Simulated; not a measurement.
**BSiNH (quartet): correlated methods under varied settings at a displaced geometry (v2)**

What do other methods and options give for BSiNH (quartet) at this geometry, and how long do they take?

Computed with an electronic-structure code, Gaussian basis. Level: the settings change from run to run.

20 further runs of the same task are left out: 9 that didn't finish, 11 set aside as unsound or not needed.

### 1 What is computed

The geometry is a PBE0/def2-TZVP stationary point (not a proven minimum) with its atoms shifted at random (size 0.100 Å).

4 atoms, charge 0, spin multiplicity 4.

Atoms are counted from 1 here; the program's logs count them from 0.

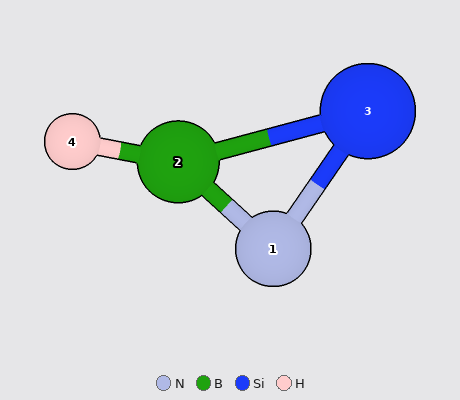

The geometry (nitrogen light blue, boron green, silicon blue, hydrogen pink); atoms are numbered from 1 in the order of the file.

### 2 NEVPT2(3,4)/STO-3G

Contents of in.yaml:

```yaml
crystal:
  periodic: [false, false, false]
  atoms:
    - {symbol: N, position_ang: [0.079136, -0.747467, 0.660925]}
    - {symbol: B, position_ang: [-0.085739, 0.494675, 1.184905]}
    - {symbol: Si, position_ang: [-0.009118, 0.139987, -0.860625]}
    - {symbol: H, position_ang: [0.073990, 1.180644, 2.087116]}
basis:
  gaussian: {orbitals: STO-3G}
magnetization: {spin_polarized: false, initial_magnetization: 3}
correlation: {method: sc_nevpt2, electrons: valence, active_space: {window: {electrons: 3, orbitals: 4}}}
accuracy: high
scf: {lower_state_search: light}
```

Launch:

```console
$ dft run in.yaml --threads 1 --pin off --events-out ev --progress --plain --max-ram 2393MiB
```

What it wrote:

```text
Functional definition: HF
  name "HF"
  cite "Fock, Z. Phys. 61, 126 (1930) doi:10.1007/BF01340294"
  parent pbe
  exchange = exact_x
  correlation = 0
364 factors; integrals over basis functions are off by at most 2.4e-8 eV
mean field evaluation 1: about -9905.4697 eV, gradient 2.1e1 eV
mean field evaluation 2: about -9905.5208 eV, gradient 2.1e1 eV
mean field evaluation 4: about -9907.7627 eV, gradient 2.4e0 eV
mean field evaluation 8: about -9907.9028 eV, gradient 7.6e-2 eV
mean field evaluation 16: about -9907.9020 eV, gradient 1.7e-8 eV
mean field evaluation 32: about -9907.2848 eV, gradient 5.6e0 eV
mean field -9907.90198796 eV, -364.1086822402 hartree, gradient 1.7e-8 eV, S^2 3.750000; 6 other end points of the search recorded, 0 dependent functions left out
reference -9907.90198796 eV, -364.1086822402 hartree; 15, 12 occupied and 5, 8 virtual orbitals, 364 factors
state -9907.90198796 eV, -364.1086822402 hartree
state -9907.90198796 eV, -364.1086822402 hartree; corrected -9911.43338835 eV, -364.2384588111 hartree
WARN: 1 active orbitals are nearly empty or full. The corrections depend on them more than the energy does, and are more stable in an active space without them
Total energy: -9911.43338835 eV, -364.2384588111 hartree
```

It took 0.36 s on 1 thread of Arm Neoverse V2, shared host.

From the report: 4 determinants; active occupations 1.00, 1.00, 1.00, 0.00. The report marks this result as in doubt.

### 3 CCSD on UHF/cc-pVDZ

Contents of in.yaml:

```yaml
crystal:
  periodic: [false, false, false]
  atoms:
    - {symbol: N, position_ang: [0.079136, -0.747467, 0.660925]}
    - {symbol: B, position_ang: [-0.085739, 0.494675, 1.184905]}
    - {symbol: Si, position_ang: [-0.009118, 0.139987, -0.860625]}
    - {symbol: H, position_ang: [0.073990, 1.180644, 2.087116]}
basis:
  gaussian: {orbitals: cc-pVDZ}
magnetization: {spin_polarized: true, initial_magnetization: 3}
correlation: {method: ccsd, electrons: valence}
output: {forces: true}
```

The command is unchanged.

What it wrote, shortened:

```text
Functional definition: HF
  name "HF"
  cite "Fock, Z. Phys. 61, 126 (1930) doi:10.1007/BF01340294"
  parent pbe
[...]
496 factors; integrals over basis functions are off by at most 6.3e-4 eV
[...]
mean field -10027.75598479 eV, -368.5132353840 hartree, gradient 6.0e-6 eV, S^2 3.817336; 6 other end points of the search recorded, 0 dependent functions left out
determinant -10027.75598479 eV, -368.5132353840 hartree, with singles and doubles -10036.18392751 eV, -368.8229565664 hartree
determinant -10026.67678625 eV, -368.4735755689 hartree, with singles and doubles -10034.56744870 eV, -368.7635520656 hartree
determinant -10025.37307979 eV, -368.4256652404 hartree, with singles and doubles -10033.75864999 eV, -368.7338292613 hartree
7 core orbitals not correlated: weight in the atoms' cores, before any rotation towards them, 1.000 or more for the frozen orbitals, at most 0.000 for the correlated occupied ones
reference -10027.75598479 eV, -368.5132353840 hartree; 8, 5 occupied and 36, 39 virtual orbitals, 496 factors
second order -7.74402993 eV of doubles, -0.00000000 eV of singles
cycle   1  -8.42838544 eV  change   -4.4e-4 eV  update   2.7e-3
[...]
cycle  13  -8.43054653 eV  change   -1.2e-7 eV  update   9.8e-7
[...]
Total energy: -10036.18653132 eV, -368.8230522544 hartree
Atom 0 at     0.079136    -0.747467     0.660925 Å, force    -0.193056    -0.328771     1.368582 eV/Å
Atom 1 at    -0.085739     0.494675     1.184905 Å, force     0.551241    -1.471700    -0.900660 eV/Å
Atom 2 at    -0.009118     0.139987    -0.860625 Å, force    -0.169090     0.761869    -1.510424 eV/Å
Atom 3 at     0.073990     1.180644     2.087116 Å, force    -0.189095     1.038602     1.042501 eV/Å
Dipole moment:    -0.025067     0.285669    -0.068637 e Å
```

Wall time 7.5 s (1 thread of Arm Neoverse V2, shared host).

From the report: ⟨S²⟩ of the determinant 3.817 (pure quartet: 3.75); correlation -8.4305 eV; T1 0.034; largest double amplitude 0.06.

### 4 CCSD(T) on ROHF/cc-pVDZ

Edit in.yaml of step 3 so:

```diff
@@ -8,5 +8,5 @@
 basis:
-  gaussian: {orbitals: cc-pVDZ}
-magnetization: {spin_polarized: true, initial_magnetization: 3}
-correlation: {method: ccsd, electrons: valence}
-output: {forces: true}
+  gaussian: {orbitals: cc-pVDZ, point_charges: [{charge: -1.00, position_ang: [4.568, -0.662, 0.173]}]}
+magnetization: {spin_polarized: false, initial_magnetization: 3}
+correlation: {method: ccsd_t, electrons: outside_noble_gas}
+scf: {omitted_lower_state_checks: [cluster_reference]}
```

Same command.

What it wrote, shortened:

```text
Functional definition: HF
  name "HF"
  cite "Fock, Z. Phys. 61, 126 (1930) doi:10.1007/BF01340294"
  parent pbe
[...]
496 factors; integrals over basis functions are off by at most 6.3e-4 eV
[...]
mean field -10027.45178721 eV, -368.5020563291 hartree, gradient 2.4e-6 eV, S^2 3.750000; 5 other end points of the search recorded, 0 dependent functions left out
7 core orbitals not correlated: weight in the atoms' cores, before any rotation towards them, 1.000 or more for the frozen orbitals, at most 0.000 for the correlated occupied ones
reference -10027.45178721 eV, -368.5020563291 hartree; 8, 5 occupied and 36, 39 virtual orbitals, 496 factors
second order -8.11036025 eV of doubles, -0.09637194 eV of singles
cycle   1  -8.20454118 eV  change    5.2e-3 eV  update   1.1e-1
[...]
cycle  15  -8.67684072 eV  change   -8.6e-7 eV  update   7.1e-6
perturbative correction -0.42864420 eV, -0.0157523839 hartree
Total energy: -10036.55727214 eV, -368.8366767282 hartree
Checks for a lower state left out: cluster_reference
```

Wall time 2 s (1 thread of Arm Neoverse V2, shared host).

From the report: correlation -9.1055 eV; T1 0.030; largest double amplitude 0.05.

### 5 CCSD(T) on UHF/STO-3G

Contents of in.yaml:

```yaml
crystal:
  periodic: [false, false, false]
  atoms:
    - {symbol: N, position_ang: [0.079136, -0.747467, 0.660925]}
    - {symbol: B, position_ang: [-0.085739, 0.494675, 1.184905]}
    - {symbol: Si, position_ang: [-0.009118, 0.139987, -0.860625]}
    - {symbol: H, position_ang: [0.073990, 1.180644, 2.087116]}
basis:
  gaussian: {orbitals: STO-3G}
magnetization: {spin_polarized: true, initial_magnetization: 3}
correlation: {method: ccsd_t, electrons: all}
accuracy: high
scf: {lower_state_search: light}
```

The command is unchanged.

What it wrote, shortened:

```text
Functional definition: HF
  name "HF"
  cite "Fock, Z. Phys. 61, 126 (1930) doi:10.1007/BF01340294"
  parent pbe
[...]
364 factors; integrals over basis functions are off by at most 2.4e-8 eV
[...]
mean field -9908.17335681 eV, -364.1186548616 hartree, gradient 2.3e-8 eV, S^2 3.900105; 4 other end points of the search recorded, 0 dependent functions left out
determinant -9908.17335681 eV, -364.1186548616 hartree, with singles and doubles -9912.34032542 eV, -364.2717881334 hartree
determinant -9907.03262412 eV, -364.0767337087 hartree, with singles and doubles -9910.11561803 eV, -364.1900316449 hartree
reference -9908.17335681 eV, -364.1186548616 hartree; 15, 12 occupied and 5, 8 virtual orbitals, 364 factors
second order -3.24188725 eV of doubles, -0.00000000 eV of singles
cycle   1  -4.16636845 eV  change    6.0e-4 eV  update   3.9e-3
[...]
cycle  24  -4.17146602 eV  change   2.7e-10 eV  update   1.6e-9
perturbative correction -0.14638114 eV, -0.0053794077 hartree
Total energy: -9912.49120397 eV, -364.2773328181 hartree
```

Wall time 1.1 s (1 thread of Arm Neoverse V2, shared host).

From the report: ⟨S²⟩ of the determinant 3.900 (pure quartet: 3.75); correlation -4.3178 eV; T1 0.033; largest double amplitude 0.08.

### 6 CCSD/6-31G*

Contents of in.yaml:

```yaml
crystal:
  periodic: [false, false, false]
  atoms:
    - {symbol: N, position_ang: [0.079136, -0.747467, 0.660925]}
    - {symbol: B, position_ang: [-0.085739, 0.494675, 1.184905]}
    - {symbol: Si, position_ang: [-0.009118, 0.139987, -0.860625]}
    - {symbol: H, position_ang: [0.073990, 1.180644, 2.087116]}
basis:
  gaussian: {orbitals: "6-31G*"}
magnetization: {spin_polarized: false, initial_magnetization: 3}
hamiltonian: {xc: {name: PBE}}
correlation: {method: ccsd, electrons: outside_noble_gas}
scf: {lower_state_search: off}
```

Same command.

What it wrote, shortened:

```text
Functional definition: PBE
  name "PBE"
  cite "Perdew, Burke & Ernzerhof, Phys. Rev. Lett. 77, 3865 (1996) doi:10.1103/PhysRevLett.77.3865"
  parent pbe
[...]
475 factors; integrals over basis functions are off by at most 9.1e-4 eV
[...]
mean field -10048.05583815 eV, -369.2592412351 hartree, gradient 1.1e-6 eV, S^2 3.750000; 0 other end points of the search recorded, 0 dependent functions left out
7 core orbitals not correlated: weight in the atoms' cores, before any rotation towards them, 1.000 or more for the frozen orbitals, at most 0.000 for the correlated occupied ones
reference -10026.17820267 eV, -368.4552529606 hartree; 8, 5 occupied and 36, 39 virtual orbitals, 475 factors
second order -8.63812478 eV of doubles, -0.53619638 eV of singles
cycle   1  -8.54543584 eV  change    6.2e-1 eV  update   1.1e-1
[...]
cycle  14  -9.01496321 eV  change    8.3e-7 eV  update   4.1e-6
Total energy: -10035.19316588 eV, -368.7865467479 hartree
Checks for a lower state left out: stability, starts, cluster_reference, orbital_swaps, neighbouring_geometries, increment
```

Run time: 1.8 s. Hardware: 1 thread of Arm Neoverse V2, shared host.

From the report: correlation -9.0150 eV; T1 0.023; largest double amplitude 0.06. The orbitals are Kohn-Sham ones, so correlation energy and T1 don't compare with those on Hartree-Fock orbitals.

### 7 MP2 on UHF/STO-3G

Contents of in.yaml:

```yaml
crystal:
  periodic: [false, false, false]
  atoms:
    - {symbol: N, position_ang: [0.079136, -0.747467, 0.660925]}
    - {symbol: B, position_ang: [-0.085739, 0.494675, 1.184905]}
    - {symbol: Si, position_ang: [-0.009118, 0.139987, -0.860625]}
    - {symbol: H, position_ang: [0.073990, 1.180644, 2.087116]}
basis:
  gaussian: {orbitals: STO-3G}
magnetization: {spin_polarized: true, initial_magnetization: 3}
correlation: {method: mp2, electrons: all}
```

Launched as before.

What it wrote:

```text
Functional definition: HF
  name "HF"
  cite "Fock, Z. Phys. 61, 126 (1930) doi:10.1007/BF01340294"
  parent pbe
  exchange = exact_x
  correlation = 0
240 factors; integrals over basis functions are off by at most 6.4e-5 eV
mean field evaluation 1: about -9905.6384 eV, gradient 1.5e1 eV
mean field evaluation 2: about -9905.6857 eV, gradient 1.5e1 eV
mean field evaluation 4: about -9907.8697 eV, gradient 2.4e0 eV
mean field evaluation 8: about -9908.1573 eV, gradient 3.5e-1 eV
mean field evaluation 16: about -9908.1732 eV, gradient 2.8e-6 eV
mean field evaluation 32: about -9907.4876 eV, gradient 1.3e0 eV
mean field -9908.17316837 eV, -364.1186479366 hartree, gradient 2.8e-6 eV, S^2 3.900106; 3 other end points of the search recorded, 0 dependent functions left out
reference -9908.17316837 eV, -364.1186479366 hartree; 15, 12 occupied and 5, 8 virtual orbitals, 240 factors
second order -3.24186067 eV of doubles, -0.00000000 eV of singles
Total energy: -9911.41502904 eV, -364.2377841187 hartree
```

It took 0.15 s on 1 thread of Arm Neoverse V2, shared host.

From the report: ⟨S²⟩ of the determinant 3.900 (pure quartet: 3.75).

### 8 MRCISD+Q(relaxed)(5,5)/6-31G

Edit in.yaml of step 7 so:

```diff
@@ -8,4 +8,4 @@
 basis:
-  gaussian: {orbitals: STO-3G}
-magnetization: {spin_polarized: true, initial_magnetization: 3}
-correlation: {method: mp2, electrons: all}
+  gaussian: {orbitals: 6-31G}
+magnetization: {spin_polarized: false, initial_magnetization: 3}
+correlation: {method: fic_mrcisd_q_relaxed, electrons: valence, active_space: {window: {electrons: 5, orbitals: 5}}}
```

Same command.

What it wrote, shortened:

```text
Functional definition: HF
  name "HF"
  cite "Fock, Z. Phys. 61, 126 (1930) doi:10.1007/BF01340294"
  parent pbe
[...]
430 factors; integrals over basis functions are off by at most 2.1e-4 eV
[...]
mean field -10024.98420498 eV, -368.4113743545 hartree, gradient 8.6e-6 eV, S^2 3.750000; 7 other end points of the search recorded, 0 dependent functions left out
reference -10024.98420498 eV, -368.4113743545 hartree; 15, 12 occupied and 18, 21 virtual orbitals, 430 factors
state -10025.62555350 eV, -368.4349434780 hartree
contracted CI cycle   1: correlation 0.00000000 eV, 0.0000000000 hartree, residual 1.74e1 eV
contracted CI cycle   2: correlation -4.47365884 eV, -0.1644039300 hartree, residual 4.29e0 eV
contracted CI cycle   3: correlation -4.80687994 eV, -0.1766495794 hartree, residual 1.47e0 eV
contracted CI cycle   4: correlation -4.85104608 eV, -0.1782726554 hartree, residual 5.11e-1 eV
contracted CI cycle   5: correlation -4.85684440 eV, -0.1784857396 hartree, residual 2.30e-1 eV
contracted CI cycle   6: correlation -4.85807427 eV, -0.1785309366 hartree, residual 1.04e-1 eV
contracted CI cycle   7: correlation -4.85835368 eV, -0.1785412047 hartree, residual 4.49e-2 eV
contracted CI cycle   8: correlation -4.85840210 eV, -0.1785429841 hartree, residual 1.80e-2 eV
contracted CI cycle   9: correlation -4.85840936 eV, -0.1785432510 hartree, residual 8.07e-3 eV
contracted CI cycle  10: correlation -4.85841093 eV, -0.1785433086 hartree, residual 3.46e-3 eV
contracted CI cycle  11: correlation -4.85841124 eV, -0.1785433200 hartree, residual 1.48e-3 eV
state -10025.62555350 eV, -368.4349434780 hartree; corrected -10030.98421965 eV, -368.6318708267 hartree
Total energy: -10030.98421965 eV, -368.6318708267 hartree
```

It took 1.2 s on 1 thread of Arm Neoverse V2, shared host.

From the report: 25 determinants; active occupations 1.94, 1.00, 1.00, 1.00, 0.06.

### 9 MP2 on UHF/cc-pVDZ

Contents of in.yaml:

```yaml
crystal:
  periodic: [false, false, false]
  atoms:
    - {symbol: N, position_ang: [0.079136, -0.747467, 0.660925]}
    - {symbol: B, position_ang: [-0.085739, 0.494675, 1.184905]}
    - {symbol: Si, position_ang: [-0.009118, 0.139987, -0.860625]}
    - {symbol: H, position_ang: [0.073990, 1.180644, 2.087116]}
basis:
  gaussian: {orbitals: cc-pVDZ, fitting: {mean_field: def2-universal-jkfit}}
magnetization: {spin_polarized: true, initial_magnetization: 3}
correlation: {method: mp2, electrons: all}
output: {forces: true}
```

The command is unchanged.

What it wrote, shortened:

```text
Functional definition: HF
  name "HF"
  cite "Fock, Z. Phys. 61, 126 (1930) doi:10.1007/BF01340294"
  parent pbe
[...]
298 factors; integrals over basis functions are off by at most 2.1e-1 eV
[...]
mean field -10027.75497010 eV, -368.5131980948 hartree, gradient 1.3e-6 eV, S^2 3.817323; 4 other end points of the search recorded, 0 dependent functions left out
reference -10027.75497010 eV, -368.5131980948 hartree; 15, 12 occupied and 36, 39 virtual orbitals, 298 factors
second order -8.02842651 eV of doubles, -0.00000000 eV of singles
[...]
Total energy: -10035.78339662 eV, -368.8082373274 hartree
Atom 0 at     0.079136    -0.747467     0.660925 Å, force    -0.365343     0.664249     1.053518 eV/Å
Atom 1 at    -0.085739     0.494675     1.184905 Å, force     0.795408    -2.143683    -0.826687 eV/Å
Atom 2 at    -0.009118     0.139987    -0.860625 Å, force    -0.147052     0.409112    -1.196331 eV/Å
Atom 3 at     0.073990     1.180644     2.087116 Å, force    -0.283014     1.070321     0.969500 eV/Å
Dipole moment:    -0.048614     0.356256    -0.113976 e Å
```

Run time: 1.1 s. Hardware: 1 thread of Arm Neoverse V2, shared host.

From the report: ⟨S²⟩ of the determinant 3.817 (pure quartet: 3.75).

### 10 NEVPT4(SD)(9,7)/6-31G

Contents of in.yaml:

```yaml
crystal:
  periodic: [false, false, false]
  atoms:
    - {symbol: N, position_ang: [0.079136, -0.747467, 0.660925]}
    - {symbol: B, position_ang: [-0.085739, 0.494675, 1.184905]}
    - {symbol: Si, position_ang: [-0.009118, 0.139987, -0.860625]}
    - {symbol: H, position_ang: [0.073990, 1.180644, 2.087116]}
basis:
  gaussian: {orbitals: 6-31G}
magnetization: {spin_polarized: false, initial_magnetization: 3}
correlation: {method: fic_nevpt4_sd, electrons: outside_noble_gas, active_space: {window: {electrons: 9, orbitals: 7}}}
accuracy: high
scf: {lower_state_search: light}
```

Launched as before.

What it wrote:

```text
Functional definition: HF
  name "HF"
  cite "Fock, Z. Phys. 61, 126 (1930) doi:10.1007/BF01340294"
  parent pbe
  exchange = exact_x
  correlation = 0
795 factors; integrals over basis functions are off by at most 3.8e-9 eV
mean field evaluation 1: about -10021.9821 eV, gradient 2.7e1 eV
mean field evaluation 2: about -10021.9866 eV, gradient 2.7e1 eV
mean field evaluation 4: about -10024.7917 eV, gradient 3.9e0 eV
mean field evaluation 8: about -10024.9827 eV, gradient 2.6e-1 eV
mean field evaluation 16: about -10024.6326 eV, gradient 2.7e0 eV
mean field evaluation 32: about -10024.1600 eV, gradient 5.2e0 eV
mean field -10024.98436992 eV, -368.4113804162 hartree, gradient 6.9e-8 eV, S^2 3.750000; 7 other end points of the search recorded, 0 dependent functions left out
reference -10024.98436992 eV, -368.4113804162 hartree; 15, 12 occupied and 18, 21 virtual orbitals, 795 factors
state -10026.03546242 eV, -368.4500073529 hartree
state -10026.03546242 eV, -368.4500073529 hartree; corrected -10030.92450802 eV, -368.6296764649 hartree
Total energy: -10030.92450802 eV, -368.6296764649 hartree
```

Wall time 2.2 s (1 thread of Arm Neoverse V2, shared host).

From the report: 245 determinants; active occupations 1.99, 1.98, 1.94, 1.02, 1.01, 1.00, 0.06.

### 11 The runs in one table

Where basis and cores are those of an earlier UCCSDT(Q)/cc-pVDZ run (-10036.6651 eV), and the state is the same kind, the miss against it is given. † marks a result that the program doubts.

```tsv
level	correlated	functions	energy (eV)	from UCCSDT(Q) (meV)	time
NEVPT2(3,4)/STO-3G †	valence	20	-9911.4334		0.36 s
CCSD on UHF/cc-pVDZ	valence	51	-10036.1865	478.6	7.5 s
CCSD(T) on ROHF/cc-pVDZ (beside a point charge)	outside noble gas	51	-10036.5573		2 s
CCSD(T) on UHF/STO-3G	all	20	-9912.4912		1.1 s
CCSD/6-31G* (on PBE orbitals)	outside noble gas	51	-10035.1932		1.8 s
MP2 on UHF/STO-3G	all	20	-9911.4150		0.15 s
MRCISD+Q(relaxed)(5,5)/6-31G	valence	33	-10030.9842		1.2 s
MP2 on UHF/cc-pVDZ	all	51	-10035.7834		1.1 s
NEVPT4(SD)(9,7)/6-31G	outside noble gas	33	-10030.9245		2.2 s
```

### 12 What came out

| quantity | value |
| --- | --- |
| runs | 9 |
| quickest | MP2 on UHF/STO-3G, 0.15 s |
| slowest | CCSD on UHF/cc-pVDZ, 7.5 s |

Total energies in different bases, with other cores or another treatment of relativity can't be set against each other. CCSD on UHF/cc-pVDZ took 50 times as long as MP2 on UHF/STO-3G; the jobs differ in more than the method.
